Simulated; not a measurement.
# Resistivity of ZrN from phonon scattering

ZrN in the cubic space group Fm3̄m, a = 4.595 Å. Computed with PBE: phonons by linear response on 4 × 4 × 4 wavevectors and couplings interpolated to a 28 × 28 × 28 mesh, at the computed lattice constants.

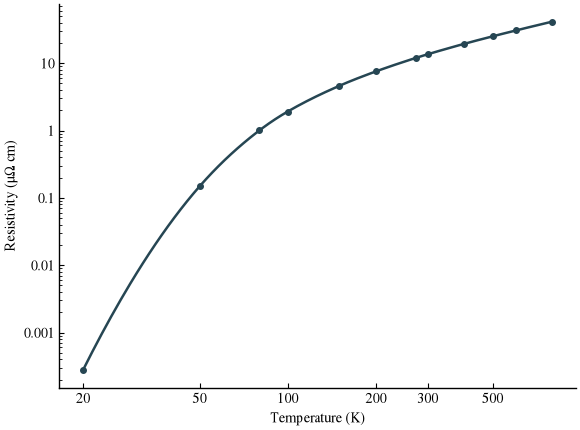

At 300 K scattering by phonons gives 13.6 μΩ cm. Between 20 and 50 K the resistivity rises as T to the power 6.9: fewer phonons are excited, and those that are scatter electrons through small angles. Between the two finest meshes of electron states the value at 300 K still changes by 4 %. Impurities, defects and surfaces, which add to the resistivity of a real sample, are left out.

Run time: 8.3 min on 8 threads of Arm Neoverse V1, shared host (DFPT phonons and electron-phonon coupling, PBE, ZrN, 2 atoms, k-mesh 20×20×20, cutoff 420 eV, q-mesh 4×4×4, dense mesh 28×28×28).
